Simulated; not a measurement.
**Lu₂Cr₂C₃: single-point calculation**

The run: single-point calculation of Lu₂Cr₂C₃ (C2/m, 7 atoms in the cell). Method and program: DFT PBE, scalar-relativistic, plane waves, PAW, spin-polarised.

The structure derives from a Materials Project entry. Figures and captions count atoms from 1; the log counts them from 0 in places.

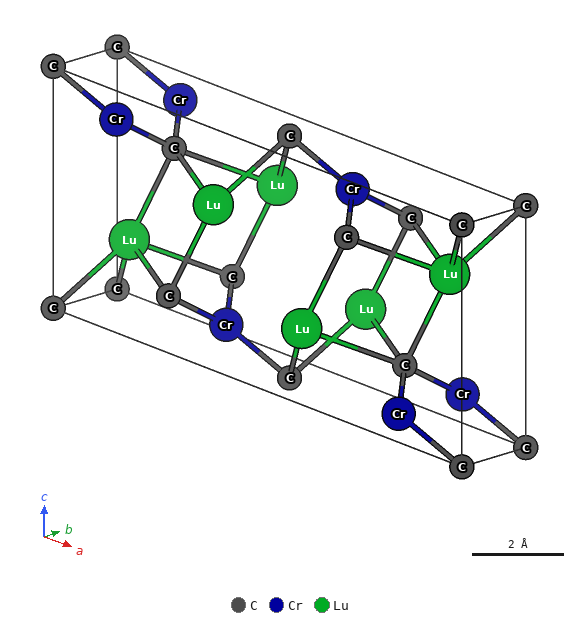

The structure (ball-and-stick view of the cell 2 times as large as that of the calculation, set on its symmetry axes, seen slightly off an axis). An atom can appear more than once, as a periodic image. Near neighbours in the periodic cell (some may lie outside the picture): C has 3 Cr at 1.95 to 2.00 Å and 3 Lu at 2.38 to 2.58 Å; C has 2 Cr at 1.89 Å and 4 Lu at 2.42 Å; Cr has 4 C at 1.89 to 2.00 Å; Lu has 5 C at 2.38 to 2.58 Å.

Summary:

| quantity | value |
| --- | --- |
| outcome | converged |
| space group (tolerance 0.01 Å) | C2/m (12) |
| electrons treated | 90 |
| free energy | −36975.5272 eV |
| Fermi energy | 16.253 eV |
| gap on the k-point mesh | none (metallic) |
| net moment of the cell | 0.40 μB |
| integrated absolute moment | 0.51 μB |
| pressure | −0.35 GPa |
| largest force (length of the vector) | 0.195 eV/Å |
| hardware | 8 threads of Intel Xeon (Granite Rapids), 32 GiB of memory available, shared host |
| wall time | 6.4 s (CPU time 44 s) |
| peak memory | 0.87 GiB |

The electronic state found may not be the lowest one.

The input:
```yaml
crystal:
  lattice:
    - [5.21081558, -1.65541351, 0.0]
    - [5.21081558, 1.65541351, 0.0]
    - [-1.52081417, 0.0, 5.19177233]
  atoms:
    - { symbol: C, position: [0.28203655, 0.28203655, 0.23625342] }
    - { symbol: C, position: [0.71796345, 0.71796345, 0.76374658] }
    - { symbol: C, position: [0.0, 0.0, 0.0] }
    - { symbol: Cr, position: [0.84536559, 0.84536559, 0.11828732], spin: 2.0 }
    - { symbol: Cr, position: [0.15463441, 0.15463441, 0.88171268], spin: 2.0 }
    - { symbol: Lu, position: [0.608099, 0.608099, 0.31501836] }
    - { symbol: Lu, position: [0.391901, 0.391901, 0.68498164] }
basis:
  ecutwfc: 420
kpoints:
  mp_grid: { grid: [6, 6, 4] }
hamiltonian:
  xc: pbe
scf:
  occupations: { method: gaussian, width: 0.1 }
  lower_state_search: "off"
output:
  forces: true
  stress: true
  eigenvalues: true
  populations: true
magnetization:
  spin_polarized: true
```

Launch command:
```bash
dft run input.yaml --threads 8 --pin off --max-ram 14336MiB --backend cpu --events-out ev --progress --plain --runs-dir out
```

Log:
```
Lu: projections on atomic orbitals take those of the free atom [Kr 4d10] 4f14 5s2 5p6 5d1 6s2, of charge +0.00 (hamiltonian.pseudopotentials.projection_atoms); the dataset's partial waves leave at most 5.1e-5 of an orbital's norm unspanned inside its sphere
Engine: dft, x86_64-unknown-linux-gnu
Pseudopotentials: kind: paw
Pseudopotential: C, paw, valence charge 4, recommended cutoff 420 eV (normal), C.paw
Pseudopotential: Cr, paw, valence charge 14, recommended cutoff 420 eV (normal), Cr.paw
Pseudopotential: Lu, paw, valence charge 25, recommended cutoff 420 eV (normal), Lu.paw
Functional definition: PBE
  parameter kappa = 0.804
  parameter beta = 0.06672455060314922
  exchange = pbe_x(kappa = kappa, mu = beta*pi^2/3)
  correlation = pbe_c(beta = beta)
Crystal: 7 atoms, lattice volume = 89.569 Å³
Basis set: ecut = 420 eV, 1759 PW (Γ), exchange–correlation on 80×80×80 points (8 copies of the dense FFT grid, shifted against one another)
Bands: 57, of which v1, the nominal top of the filled ones, is band 45 counted from 1 (44 counted from 0)
Symmetry: 4 space group operations
Space group: C2/m (ITA 12), of the structure as read, at distance tolerance 4.5e-5 Å
Magnetic group: BNS 12.58 (UNI 65), of the structure as read, at distance tolerance 4.5e-5 Å
k-points: 47 of 144
Non-local potential: C, projectors of the file, l = 0: 2, l = 1: 2, l = 2: 1
Non-local potential: Cr, projectors of the file, l = 0: 3, l = 1: 2, l = 2: 3, l = 3: 1
Non-local potential: Lu, projectors of the file, l = 0: 3, l = 1: 2, l = 2: 2, l = 3: 3
PAW form: soft (Blöchl's): semilocal exchange-correlation on the pseudo side does not see the compensation charge
PAW one-centre angular grid: C, 110 points (default); XC on 64 Gauss nodes
PAW one-centre angular grid: Cr, 590 points (default); XC on 64 Gauss nodes
PAW one-centre angular grid: Lu, 590 points (default); XC on 64 Gauss nodes
Initial density: superposition of atomic densities (chi_scale 0.1, normalization cell, long waves kept (reshape's long-wave potential 0.04 eV rms))
Starting moments: Σ|m| = 4 μB on 2 of 7 sites
Initial wavefunctions: pseudopotential atomic-orbital guess
Functional: x = pbe(κ = 0.804, μ = 0.2195149727645171), c = pbe(β = 0.06672455060314922)
SCF iter   1: F=—  HF=-36997.369221 eV  |F-HF|=—  |Δ(HF+E_count)|=         —  Δρ=2.61e-1 (↑2.61e-1 ↓1.02e-1)  dr2=1.65e2  dr2_m=6.69e0  M=0.527 μB ∫|m|=0.809 μB  β_m=0.30  ethr=3.10e-3  ⟨swp⟩=6.6  Hψ=23311  notcnv=0
preconditioner: auto → Kerker (q_TF=auto, 2.730 Å⁻¹)  [metal: Δε(μ)=0.013 eV  Ē_g=13.831 eV  σ=0.100 eV  W_gap=0.07  n_scr=36 (ndim 8)  ℏωp=32.8 eV  f_vac=0.000  D(μ)=2.68/eV (n_scr^D=16)]
spin=Collinear: Kerker preconditioning applied to the charge; magnetization (m = ρ↑ − ρ↓) channel mixes plain (no charge-response kernel on spin).
SCF iter   2: F=—  HF=-36976.271407 eV  |F-HF|=—  |Δ(HF+E_count)|=    2.11e1  Δρ=5.13e-2 (↑5.13e-2 ↓3.64e-2)  dr2=5.43e0  dr2_m=8.24e-1  M=1.571 μB ∫|m|=2.095 μB  β_m=0.30  ethr=3.10e-3  ⟨swp⟩=5.5  Hψ=16541  notcnv=0  defer=486
SCF iter   3: F=—  HF=-36975.515687 eV  |F-HF|=—  |Δ(HF+E_count)|=   7.56e-1  Δρ=3.89e-2 (↑2.29e-2 ↓3.89e-2)  dr2=9.48e-1  dr2_m=4.67e-1  M=1.407 μB ∫|m|=2.034 μB  β_m=0.30  ethr=3.10e-3  ⟨swp⟩=4.1  Hψ=9327  notcnv=0  defer=483
SCF iter   4: F=—  HF=-36975.689830 eV  |F-HF|=—  |Δ(HF+E_count)|=   1.74e-1  Δρ=4.73e-2 (↑4.73e-2 ↓9.36e-3)  dr2=2.17e0  dr2_m=5.40e-1  M=1.159 μB ∫|m|=1.686 μB  β_m=0.30  ethr=1.05e-3  ⟨swp⟩=5.0  Hψ=12407  notcnv=0  defer=482
SCF iter   5: F=—  HF=-36975.461324 eV  |F-HF|=—  |Δ(HF+E_count)|=   2.29e-1  Δρ=2.45e-2 (↑1.07e-2 ↓2.45e-2)  dr2=3.97e-1  dr2_m=2.18e-1  M=1.147 μB ∫|m|=1.747 μB  β_m=0.30  ethr=1.05e-3  ⟨swp⟩=4.5  Hψ=11479  notcnv=0  defer=484
SCF iter   6: F=—  HF=-36975.488512 eV  |F-HF|=—  |Δ(HF+E_count)|=   2.72e-2  Δρ=2.30e-2 (↑2.30e-2 ↓8.97e-3)  dr2=2.83e-1  dr2_m=1.97e-1  M=1.045 μB ∫|m|=1.569 μB  β_m=0.30  ethr=4.41e-4  ⟨swp⟩=3.2  Hψ=9926  notcnv=0  defer=479
SCF iter   7: F=—  HF=-36975.480855 eV  |F-HF|=—  |Δ(HF+E_count)|=   7.66e-3  Δρ=1.40e-2 (↑1.40e-2 ↓1.02e-2)  dr2=1.94e-2  dr2_m=1.18e-1  M=1.006 μB ∫|m|=1.511 μB  β_m=0.30  ethr=3.14e-4  ⟨swp⟩=2.2  Hψ=8035  notcnv=0  defer=479
SCF iter   8: F=—  HF=-36975.494898 eV  |F-HF|=—  |Δ(HF+E_count)|=   1.40e-2  Δρ=1.37e-2 (↑1.37e-2 ↓6.74e-3)  dr2=6.48e-2  dr2_m=8.45e-2  M=0.955 μB ∫|m|=1.428 μB  β_m=0.30  ethr=2.16e-5  ⟨swp⟩=2.6  Hψ=10563  notcnv=0  defer=472
Mixer restart at iter 8: flushing history
spin-set hold released at iteration 8 (site moments contracting): the magnetisation degrees of freedom join the quasi-Newton model from the next iteration; the mixer history was flushed
SCF iter   9: F=—  HF=-36975.499759 eV  |F-HF|=—  |Δ(HF+E_count)|=   4.86e-3  Δρ=8.36e-3 (↑7.61e-3 ↓8.36e-3)  dr2=6.40e-4  dr2_m=5.22e-2  M=0.930 μB ∫|m|=1.382 μB  β_m=0.54  ethr=2.16e-5  ⟨swp⟩=2.3  Hψ=8631  notcnv=0  defer=472
SCF iter  10: F=—  HF=-36975.515060 eV  |F-HF|=—  |Δ(HF+E_count)|=   1.53e-2  Δρ=9.33e-3 (↑9.33e-3 ↓2.85e-3)  dr2=5.16e-2  dr2_m=2.97e-2  M=0.848 μB ∫|m|=1.239 μB  β_m=0.33  ethr=7.11e-7  ⟨swp⟩=3.4  Hψ=14249  notcnv=0  defer=472
SCF iter  11: F=—  HF=-36975.519682 eV  |F-HF|=—  |Δ(HF+E_count)|=   4.62e-3  Δρ=3.50e-3 (↑2.16e-3 ↓3.50e-3)  dr2=1.97e-3  dr2_m=6.53e-3  M=0.768 μB ∫|m|=1.092 μB  β_m=0.64  ethr=7.11e-7  ⟨swp⟩=3.3  Hψ=12391  notcnv=0  defer=472
SCF iter  12: F=—  HF=-36975.525482 eV  |F-HF|=—  |Δ(HF+E_count)|=   5.80e-3  Δρ=1.31e-3 (↑6.60e-4 ↓1.31e-3)  dr2=9.10e-4  dr2_m=6.75e-4  M=0.633 μB ∫|m|=0.860 μB  β_m=0.58  ethr=7.11e-7  ⟨swp⟩=3.2  Hψ=12765  notcnv=0  defer=459
SCF iter  13: F=—  HF=-36975.526115 eV  |F-HF|=—  |Δ(HF+E_count)|=   6.33e-4  Δρ=7.10e-4 (↑7.10e-4 ↓5.60e-4)  dr2=1.71e-4  dr2_m=2.71e-4  M=0.573 μB ∫|m|=0.761 μB  β_m=0.79  ethr=7.11e-7  ⟨swp⟩=3.0  Hψ=12154  notcnv=0  defer=459
SCF iter  14: F=—  HF=-36975.526806 eV  |F-HF|=—  |Δ(HF+E_count)|=   6.91e-4  Δρ=5.71e-4 (↑5.71e-4 ↓2.49e-4)  dr2=1.66e-4  dr2_m=1.26e-4  M=0.517 μB ∫|m|=0.675 μB  β_m=0.90  ethr=1.90e-7  ⟨swp⟩=3.0  Hψ=12714  notcnv=0  defer=459
SCF iter  15: F=—  HF=-36975.527105 eV  |F-HF|=—  |Δ(HF+E_count)|=   3.00e-4  Δρ=2.48e-4 (↑2.48e-4 ↓1.74e-4)  dr2=1.55e-5  dr2_m=3.53e-5  M=0.462 μB ∫|m|=0.598 μB  β_m=0.95  ethr=1.85e-7  ⟨swp⟩=2.7  Hψ=10418  notcnv=0  defer=459
SCF iter  16: F=—  HF=-36975.527200 eV  |F-HF|=—  |Δ(HF+E_count)|=   9.49e-5  Δρ=9.57e-5 (↑8.82e-5 ↓9.57e-5)  dr2=3.56e-6  dr2_m=6.26e-6  M=0.425 μB ∫|m|=0.548 μB  β_m=0.97  ethr=1.73e-8  ⟨swp⟩=3.1  Hψ=13300  notcnv=0  defer=459
SCF iter  17: F=—  HF=-36975.527221 eV  |F-HF|=—  |Δ(HF+E_count)|=   2.04e-5  Δρ=2.34e-5 (↑2.34e-5 ↓2.24e-5)  dr2=7.18e-7  dr2_m=2.25e-7  M=0.397 μB ∫|m|=0.512 μB  β_m=0.99  ethr=3.95e-9  ⟨swp⟩=3.2  Hψ=12646  notcnv=0  defer=459
SCF iter  18: F=—  HF=-36975.527221 eV  |F-HF|=—  |Δ(HF+E_count)|=   2.33e-7  Δρ=1.50e-5 (↑8.98e-6 ↓1.50e-5)  dr2=2.71e-7  dr2_m=5.70e-8  M=0.393 μB ∫|m|=0.507 μB  β_m=0.99  ethr=7.98e-10  ⟨swp⟩=3.1  Hψ=12665  notcnv=0  defer=459
SCF iter  19: F=—  HF=-36975.527221 eV  |F-HF|=—  |Δ(HF+E_count)|=   1.11e-7  Δρ=2.16e-5 (↑2.16e-5 ↓9.77e-6)  dr2=1.05e-6  dr2_m=3.85e-8  M=0.393 μB ∫|m|=0.508 μB  β_m=0.88  ethr=3.01e-10  ⟨swp⟩=2.5  Hψ=10008  notcnv=0  defer=459
SCF iter  20: F=—  HF=-36975.527221 eV  |F-HF|=—  |Δ(HF+E_count)|=   1.42e-8  Δρ=8.82e-6 (↑8.82e-6 ↓2.67e-6)  dr2=1.07e-7  dr2_m=1.36e-8  M=0.394 μB ∫|m|=0.509 μB  β_m=0.93  ethr=3.01e-10  ⟨swp⟩=2.4  Hψ=8697  notcnv=0  defer=459
iter 21 did not close the SCF: its close was put off for a magnetic moment that had not settled (scf_convergence_deferred on its scf_iter line)
SCF iter  21: F=-36975.527221 eV  HF=-36975.527221 eV  |F-HF|=1.53e-9  |Δ(HF+E_count)|=   1.74e-8  Δρ=1.95e-6 (↑1.40e-6 ↓1.95e-6)  dr2=3.39e-9  dr2_m=1.76e-9  M=0.395 μB ∫|m|=0.510 μB  β_m=0.97  ethr=1.11e-10  ⟨swp⟩=15.9  Hψ=36010  notcnv=0
SCF iter  22: F=-36975.527221 eV  HF=-36975.527221 eV  |F-HF|=6.64e-9  |Δ(HF+E_count)|=   5.76e-9  Δρ=1.06e-6 (↑6.10e-7 ↓1.06e-6)  dr2=2.39e-9  dr2_m=1.74e-10  M=0.395 μB ∫|m|=0.511 μB  ethr=3.77e-12  ⟨swp⟩=2.6  Hψ=21363  notcnv=0
SCF 1 converged in 22 iterations: F = -36975.527221 eV  dr2 = 2.39e-9
  greatest PAW one-centre occupation: 1.000 electrons in one spin orbital (limit 2), on the Cr atom at site 4 (counted from 0), in its partial waves of l = 0
```

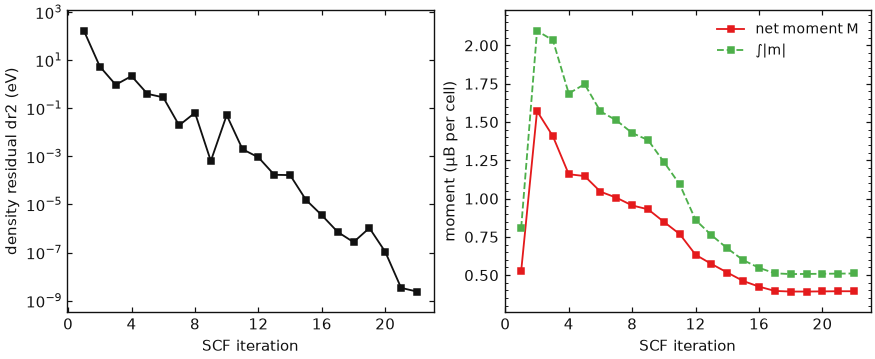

Convergence of the self-consistent field: density residual dr2 and magnetic moment against the SCF iteration. The residual falls unevenly and jumps up by a factor of two or more 4 times on the way down. The net moment goes from 0.5 to 0.4 μB per cell, with excursions between 0.4 and 1.6 on the way.

```
SCF converged after 22 iterations
Magnetization: 0.3952 μB (45.1976 up, 44.8024 down)
Absolute magnetization: 0.5111 μB (∫|ρ↑−ρ↓|, with the PAW one-centre terms)
Spin contamination: 0.0072 ħ² per cell (⟨S²⟩ above its minimum at these occupations)
Per-site moments (μB) at R_I (Å): [(-0.011220777649872577, 0.8062321805795374), (-0.011220777649872676, 0.8062321805795375), (-0.012926329286432841, 0.7811825076405958), (0.17108928945609306, 0.7811825076405962), (0.17108928945609309, 0.7811825076405958), (0.0006160028654519816, 0.979756177383734), (0.0006160028654517737, 0.9797561773837342)]
Free energy (F): -36975.527221 eV
Harris-Foulkes:  -36975.527221 eV  (|F-HF|=6.64e-9)
Internal energy: -36975.504050 eV  (E = F + TS)
E sigma→0 (E₀):  -36975.515636 eV
Entropy (-TS):   -0.023171 eV (-3.310 meV/atom)
Fermi energy:    16.252759 eV
--- Per-component energies (eV) ---
  E_band       = -131.545599
  E_kinetic    = 1796.266325
  E_local      = -15681.589538  (includes V_loc(G=0)·N_el)
  E_nonlocal   = 1384.437798
  E_hartree    = 6608.777509
  E_xc         = -865.443316
  E_vxc        = -1059.134494  (∫ρ·V_xc dr)
  E_paw        = -17432.189399  (= ΣΔE_a)
  E_vpaw       = 210.913933  (= ΣTr[D̂ρ^β])
  E_aug_tail   = 0.000795  (compensation charges beyond the density's cutoff)
  E_ewald      = -12785.764224
  E_smearing   = -0.023171  (= −TS)
  E_closure    = 0.000000  (closes the sum)
  Σ components = -36975.527221   (vs F -36975.527221, Δ=0.00e0)
--- Forces (eV/Å), atoms counted from 1 ---
  atom   1  C     -0.15742593    -0.00000000    -0.01924044
  atom   2  C      0.15742593     0.00000000     0.01924044
  atom   3  C     -0.00000000     0.00000000     0.00000000
  atom   4  Cr    -0.01964209    -0.00000000    -0.19420839
  atom   5  Cr     0.01964209     0.00000000     0.19420839
  atom   6  Lu     0.03631705     0.00000000     0.07982095
  atom   7  Lu    -0.03631705    -0.00000000    -0.07982095
  max |Σ_I F_I| component: 2.78e-17 eV/Å
--- Stress (GPa, compression-positive) ---
       -0.174475       0.000000      -1.030625
        0.000000      -0.661072      -0.000000
       -1.030625      -0.000000      -0.208587
  P = ⅓ Tr σ = -0.3480 GPa (-3.480 kbar)
--- Band table (eV; the first three rows and the last of 94) ---
  k-point 0 ↑: bands = ["-55.6560", "-55.6096", "-39.2124", "-39.1927", "-27.2158", "-27.1401", "-27.0856", "-26.9596", "-26.8884", "-26.7931", "-10.1355", "-10.0737", "-9.9716", "-9.7896", "-9.7890", "-9.7824", "3.8789", "5.9201", "6.5371", "10.6253", "11.4786", "11.7751", "11.8738", "11.8756", "11.9070", "11.9172", "11.9372", "11.9464", "11.9761", "11.9884", "11.9972", "12.0112", "12.0165", "12.0211", "12.0316", "12.3842", "12.4961", "12.8106", "13.0986", "13.1328", "13.3854", "14.8394", "14.9713", "15.2654", "16.2777", "16.8679", "17.1709", "17.5976", "17.8802", "17.8927", "18.5219", "19.5297", "20.2321", "20.6525", "20.9395", "21.2812", "21.4151"]
  k-point 1 ↑: bands = ["-55.6560", "-55.6096", "-39.2106", "-39.1946", "-27.2157", "-27.1400", "-27.0856", "-26.9595", "-26.8882", "-26.7932", "-10.1331", "-10.0487", "-9.9668", "-9.8306", "-9.8026", "-9.7697", "4.1644", "5.7581", "6.3676", "10.6411", "11.5834", "11.7713", "11.8388", "11.8808", "11.8809", "11.9045", "11.9371", "11.9459", "11.9749", "11.9879", "12.0009", "12.0075", "12.0341", "12.0399", "12.1020", "12.4706", "12.5303", "12.8161", "12.8320", "13.1905", "13.2920", "14.6484", "15.3805", "15.4152", "16.2383", "16.6178", "16.8216", "17.5125", "17.5433", "17.9686", "18.6407", "19.7020", "20.2022", "20.6167", "21.0478", "21.5832", "21.8590"]
  k-point 2 ↑: bands = ["-55.6560", "-55.6096", "-39.2082", "-39.1970", "-27.2156", "-27.1399", "-27.0856", "-26.9595", "-26.8879", "-26.7932", "-10.1348", "-10.0080", "-9.9414", "-9.9044", "-9.8093", "-9.7633", "4.5856", "5.5097", "6.1329", "10.7144", "11.6562", "11.6873", "11.8093", "11.8770", "11.8960", "11.9054", "11.9532", "11.9656", "11.9675", "11.9785", "11.9875", "11.9943", "12.0339", "12.0475", "12.2058", "12.4691", "12.6756", "12.6870", "12.8620", "13.1471", "13.2997", "14.4050", "15.4031", "15.9008", "16.0015", "16.3522", "16.6260", "17.4538", "17.5977", "17.7617", "18.6041", "20.0727", "20.5399", "20.7044", "21.1458", "21.2012", "22.2332"]
  k-point 46 ↓: bands = ["-55.4349", "-55.3881", "-39.2063", "-39.1986", "-26.9869", "-26.9056", "-26.8817", "-26.7533", "-26.6715", "-26.5833", "-10.1411", "-10.1340", "-9.9442", "-9.8047", "-9.7706", "-9.7670", "5.0282", "5.3204", "6.0293", "10.7725", "11.2618", "11.7004", "11.7791", "11.8583", "11.8765", "11.9068", "11.9118", "11.9801", "11.9891", "11.9900", "12.0050", "12.0107", "12.0286", "12.0318", "12.1089", "12.3888", "12.5750", "12.7824", "12.8225", "12.8583", "14.2983", "14.6130", "15.5871", "15.5951", "15.6061", "16.7965", "16.8352", "17.0130", "18.4557", "18.7184", "19.3200", "19.6250", "19.9444", "20.7720", "20.7928", "21.1486", "21.7937"]
--- Löwdin populations: 7 sites ---
  site symbol       q [e]    m [muB]
     0      C      4.6236    -0.0195
     1      C      4.6236    -0.0195
     2      C      4.6003    -0.0202
     3     Cr     13.4291     0.2230
     4     Cr     13.4291     0.2230
     5     Lu     24.5409     0.0033
     6     Lu     24.5409     0.0033
  spilling = 0.002360 (of n_electrons = 90.000000)
```

File populations.tsv:
```
# site	symbol	l	j	q_up	q_dn
# orbitals = lowdin
# n_electrons = 90.000000
# spilling = 0.002360
# projection_atom_Lu: [Kr 4d10] 4f14 5s2 5p6 5d1 6s2
0	C	0_2S	-	0.654678	0.656194
0	C	1_2P	-	1.647387	1.665345
1	C	0_2S	-	0.654678	0.656194
1	C	1_2P	-	1.647387	1.665345
2	C	0_2S	-	0.633938	0.633396
2	C	1_2P	-	1.656101	1.676822
3	Cr	0_3S	-	0.990218	0.990263
3	Cr	0_4S	-	0.209784	0.206681
3	Cr	1_3P	-	2.987969	2.988014
3	Cr	2_3D	-	2.638088	2.418111
4	Cr	0_3S	-	0.990218	0.990263
4	Cr	0_4S	-	0.209784	0.206681
4	Cr	1_3P	-	2.987969	2.988014
4	Cr	2_3D	-	2.638088	2.418111
5	Lu	0_5S	-	0.986378	0.986378
5	Lu	0_6S	-	0.212348	0.213401
5	Lu	1_5P	-	2.986946	2.987080
5	Lu	2_5D	-	1.097851	1.093387
5	Lu	3_4F	-	6.988619	6.988548
6	Lu	0_5S	-	0.986378	0.986378
6	Lu	0_6S	-	0.212348	0.213401
6	Lu	1_5P	-	2.986946	2.987080
6	Lu	2_5D	-	1.097851	1.093387
6	Lu	3_4F	-	6.988619	6.988548
```

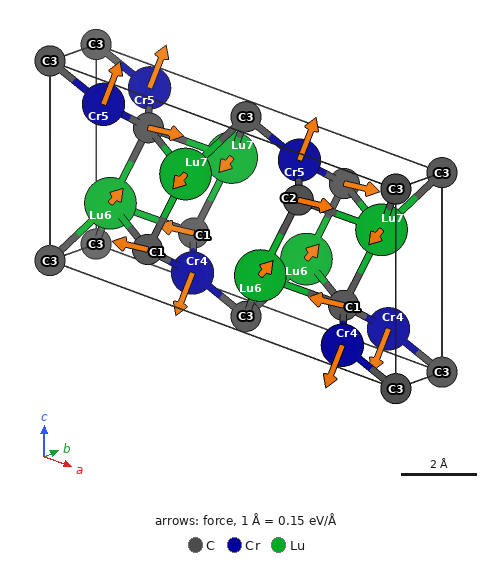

Forces on the atoms as orange arrows (ball-and-stick view of the cell 2 times as large as that of the calculation, set on its symmetry axes, seen slightly off an axis; atoms are numbered from 1 in the order of the input). The largest act on Cr4, Cr5 (0.20 eV/Å); C1, C2 (0.16 eV/Å); Lu6, Lu7 (0.09 eV/Å). The geometry is not a stationary point of this energy.
